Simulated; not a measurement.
# Single-point calculation, with input and output: AgPd

The run: single-point calculation of AgPd (R-3m, 2 atoms in the cell). Method and program: DFT PBE, scalar-relativistic, plane waves, PAW, no spin polarisation.

The structure derives from a Materials Project entry. It belongs to a series of runs on one base structure; here: structure listed in a database for this formula (R-3m, No. 166). Figures and captions count atoms from 1; the log counts them from 0 in places.

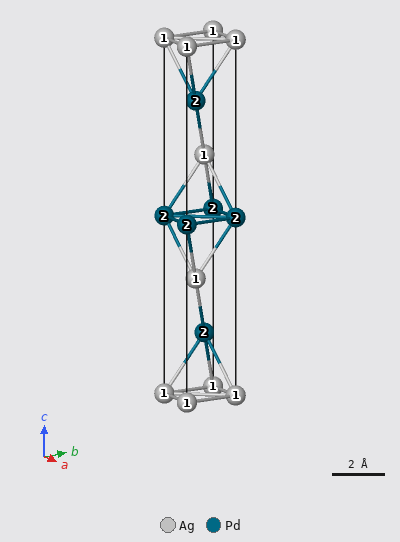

**Figure 1.** The structure as given in the input (ball-and-stick view of the cell 3 times as large as that of the calculation, set on its symmetry axes, seen slightly off an axis; atoms are numbered from 1 in the order of the input). Near neighbours in the crystal (not all of them lie inside the picture): Ag has 6 Ag at 2.82 Å and 6 Pd at 2.83 Å; Pd has 6 Ag at 2.83 Å and 6 Pd at 2.82 Å.

## Input file
```yaml
crystal:
  lattice:
    - [1.4119428162, 0.815185565, 4.6343553347]
    - [-1.4119428162, 0.815185565, 4.6343553347]
    - [0.0, -1.6303711301, 4.6343553347]
  atoms:
    - { symbol: Ag, position: [0.0, 0.0, 0.0] }
    - { symbol: Pd, position: [0.5, 0.5, 0.5] }
basis:
  ecutwfc: 420
kpoints:
  mp_grid: { grid: [6, 6, 6] }
hamiltonian:
  xc: pbe
scf:
  occupations: { method: gaussian, width: 0.1 }
  lower_state_search: "off"
output:
  forces: true
  stress: true
  eigenvalues: true
```

Command:
```bash
dft run input.yaml --threads 1 --pin off --max-ram 2560MiB --backend cpu --events-out ev --progress --plain --runs-dir out
```

## The program's output
```
basis.fft_grid_basis auto: the FFT boxes are laid along the combinations [[1, 0, -1], [0, 1, -1], [0, 0, 1]] of the cell's own vectors, 2.824, 2.824 and 4.913 Å long. The dense box has 20×20×36 points. Along the cell's own vectors, as sized, it would have 36×36×36, 3.24 times as many. Of the 12 symmetry operations that the crystal satisfies within crystal.symmetry.tolerance (time reversal apart; of a slab, those that keep its plane) the dense box along the cell's own vectors carries 12, and the one as laid loses 8 of those. basis.fft_grid_basis: typed keeps the cell's own vectors: state it where this run's energies or levels are differenced outside the engine with another run's, or held beside a run that keeps those vectors.
Engine: dft, aarch64-unknown-linux-gnu
Pseudopotentials: kind: paw
Pseudopotential: Ag, paw, valence charge 19, recommended cutoff 420 eV (normal), Ag.paw
Pseudopotential: Pd, paw, valence charge 18, recommended cutoff 420 eV (normal), Pd.paw
Functional definition: PBE
  parameter kappa = 0.804
  parameter beta = 0.06672455060314922
  exchange = pbe_x(kappa = kappa, mu = beta*pi^2/3)
  correlation = pbe_c(beta = beta)
Crystal: 2 atoms, lattice volume = 32.005 Å³
Basis set: ecut = 420 eV, 645 PW (Γ), FFT grids on a1−a3, a2−a3, a3, exchange–correlation on 40×40×72 points (8 copies of the dense FFT grid, shifted against one another)
Bands: 23, of which v1, the nominal top of the filled ones, is band 19 counted from 1 (18 counted from 0)
Symmetry: 12 space group operations
Space group: R-3m (ITA 166), of the structure as read, at distance tolerance 3.2e-5 Å
k-points: 32 of 216
Non-local potential: Ag, projectors of the file, l = 0: 3, l = 1: 2, l = 2: 2, l = 3: 1
Non-local potential: Pd, projectors of the file, l = 0: 2, l = 1: 2, l = 2: 2, l = 3: 1
PAW form: soft (Blöchl's): semilocal exchange-correlation on the pseudo side does not see the compensation charge
PAW one-centre angular grid: Ag, 590 points (default); XC on 64 Gauss nodes
PAW one-centre angular grid: Pd, 590 points (default); XC on 64 Gauss nodes
Initial density: superposition of atomic densities (neutral atoms: chi_scale 0, normalization atom), corrected by the library's trained network
Initial wavefunctions: pseudopotential atomic-orbital guess
Functional: x = pbe(κ = 0.804, μ = 0.2195149727645171), c = pbe(β = 0.06672455060314922)
SCF iter   1: F=—  HF=-14563.560809 eV  |F-HF|=—  |Δ(HF+E_count)|=         —  Δρ=5.59e-3  dr2=3.51e-3  ethr=1.77e-3  ⟨swp⟩=5.1  Hψ=2929  notcnv=0
preconditioner: auto → Kerker (q_TF=auto, 2.795 Å⁻¹)  [metal: Δε(μ)=0.043 eV  Ē_g=11.076 eV  σ=0.100 eV  W_gap=0.24  n_scr=16 (ndim 8)  ℏωp=30.1 eV  f_vac=0.000  D(μ)=0.80/eV (n_scr^D=2)]
SCF iter   2: F=—  HF=-14563.561352 eV  |F-HF|=—  |Δ(HF+E_count)|=   5.43e-4  Δρ=2.54e-3  dr2=7.57e-4  ethr=9.48e-6  ⟨swp⟩=1.9  Hψ=1201  notcnv=0
SCF iter   3: F=—  HF=-14563.561232 eV  |F-HF|=—  |Δ(HF+E_count)|=   1.20e-4  Δρ=4.27e-4  dr2=6.11e-5  ethr=2.05e-6  ⟨swp⟩=2.2  Hψ=1088  notcnv=0
SCF iter   4: F=—  HF=-14563.561218 eV  |F-HF|=—  |Δ(HF+E_count)|=   1.45e-5  Δρ=1.98e-4  dr2=1.12e-5  ethr=1.65e-7  ⟨swp⟩=2.1  Hψ=1157  notcnv=0
SCF iter   5: F=—  HF=-14563.561217 eV  |F-HF|=—  |Δ(HF+E_count)|=   1.13e-6  Δρ=9.05e-5  dr2=4.38e-6  ethr=3.03e-8  ⟨swp⟩=2.1  Hψ=960  notcnv=0
SCF iter   6: F=—  HF=-14563.561216 eV  |F-HF|=—  |Δ(HF+E_count)|=   7.59e-7  Δρ=2.81e-5  dr2=4.11e-7  ethr=1.18e-8  ⟨swp⟩=1.4  Hψ=861  notcnv=0
SCF iter   7: F=-14563.561216 eV  HF=-14563.561216 eV  |F-HF|=1.93e-9  |Δ(HF+E_count)|=   3.82e-8  Δρ=6.82e-6  dr2=9.51e-9  ethr=2.70e-10  ⟨swp⟩=5.4  Hψ=2670  notcnv=0
SCF 1 converged in 7 iterations: F = -14563.561216 eV  dr2 = 9.51e-9
  greatest PAW one-centre occupation: 1.000 electrons in one spin orbital (limit 2), on the Ag atom at site 0 (counted from 0), in its partial waves of l = 0
```

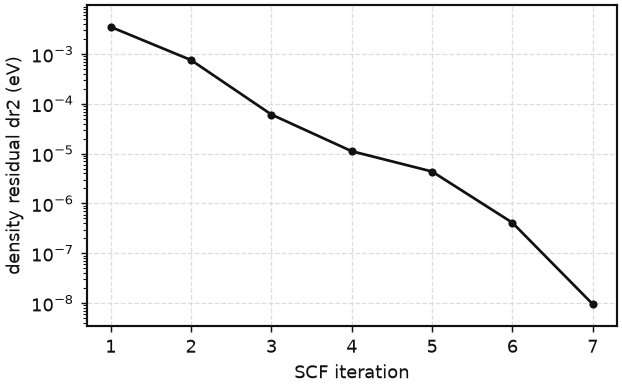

**Figure 2.** Convergence of the self-consistent field: density residual dr2 against the SCF iteration. The residual falls at every step.

```
SCF converged after 7 iterations
Free energy (F): -14563.561216 eV
Harris-Foulkes:  -14563.561216 eV  (|F-HF|=1.93e-9)
Internal energy: -14563.556749 eV  (E = F + TS)
E sigma→0 (E₀):  -14563.558982 eV
Entropy (-TS):   -0.004467 eV (-2.233 meV/atom)
Fermi energy:    18.022192 eV
--- Per-component energies (eV) ---
  E_band       = -375.834261
  E_kinetic    = 1041.833312
  E_local      = -3965.899804  (includes V_loc(G=0)·N_el)
  E_nonlocal   = 297.469416
  E_hartree    = 1719.452152
  E_xc         = -353.761837
  E_vxc        = -446.824392  (∫ρ·V_xc dr)
  E_paw        = -7652.521625  (= ΣΔE_a)
  E_vpaw       = -741.319386  (= ΣTr[D̂ρ^β])
  E_aug_tail   = 0.000538  (compensation charges beyond the density's cutoff)
  E_ewald      = -5650.128901
  E_smearing   = -0.004467  (= −TS)
  E_closure    = 0.000000  (closes the sum)
  Σ components = -14563.561216   (vs F -14563.561216, Δ=0.00e0)
--- Forces (eV/Å), atoms counted from 1 ---
  atom   1  Ag     0.00000000     0.00000000    -0.00000000
  atom   2  Pd     0.00000000     0.00000000    -0.00000000
  max |Σ_I F_I| component: 3.79e-29 eV/Å
--- Stress (GPa, compression-positive) ---
        2.775168       0.000000       0.000000
        0.000000       2.775168      -0.000000
       -0.000000      -0.000000       3.724471
  P = ⅓ Tr σ = 3.0916 GPa (30.916 kbar)
--- Band table (eV; the first three rows and the last of 32) ---
  k-point 0: bands = ["-73.4982", "-65.6911", "-36.9599", "-36.9055", "-36.9055", "-31.3552", "-31.3348", "-31.3348", "10.8418", "12.3589", "13.7144", "13.7144", "14.5866", "14.5866", "14.8433", "16.1201", "16.1201", "17.4899", "17.4899", "18.5639", "23.6524", "34.1199", "34.7982"]
  k-point 1: bands = ["-73.4942", "-65.6847", "-36.9543", "-36.9465", "-36.9158", "-31.3949", "-31.3497", "-31.3484", "11.6531", "12.7954", "13.5241", "14.0994", "14.1282", "14.6204", "15.0897", "15.8079", "16.2252", "16.5155", "17.3181", "20.6877", "24.0252", "32.4943", "34.9372"]
  k-point 2: bands = ["-73.4861", "-65.6719", "-37.0278", "-36.9433", "-36.9363", "-31.5138", "-31.3793", "-31.3348", "12.4962", "13.3149", "13.5230", "14.2701", "14.5863", "14.6470", "15.1099", "15.4026", "16.9426", "17.0568", "17.5274", "22.8151", "25.5769", "27.4296", "30.5351"]
  k-point 31: bands = ["-73.4982", "-65.6911", "-36.9576", "-36.9055", "-36.9055", "-31.3591", "-31.3349", "-31.3349", "11.8805", "12.9262", "13.7974", "13.7974", "14.0504", "14.9313", "14.9313", "15.3691", "15.8262", "15.8262", "17.1786", "17.1786", "30.7053", "31.1776", "35.5353"]
```

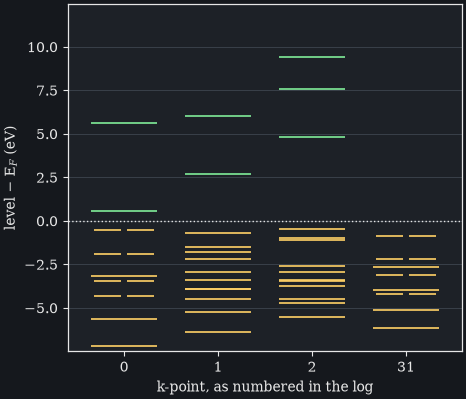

**Figure 3.** Kohn–Sham levels near the Fermi level (dotted) at the few k-points that the log prints; levels within 0.02 eV of each other stand side by side. The system is metallic on the full mesh.

## Key numbers

| quantity | value |
| --- | --- |
| outcome | converged |
| space group (tolerance 0.01 Å) | R-3m (166) |
| electrons treated | 37 |
| free energy | −14563.5612 eV |
| Fermi energy | 18.022 eV |
| gap on the k-point mesh | none (metallic) |
| pressure | 3.09 GPa |
| largest force (length of the vector) | under 0.001 eV/Å |
| hardware | 1 thread of Arm Neoverse V2, 128 GiB of memory available, shared host |
| wall time | 1.4 s |
| peak memory | 0.29 GiB |
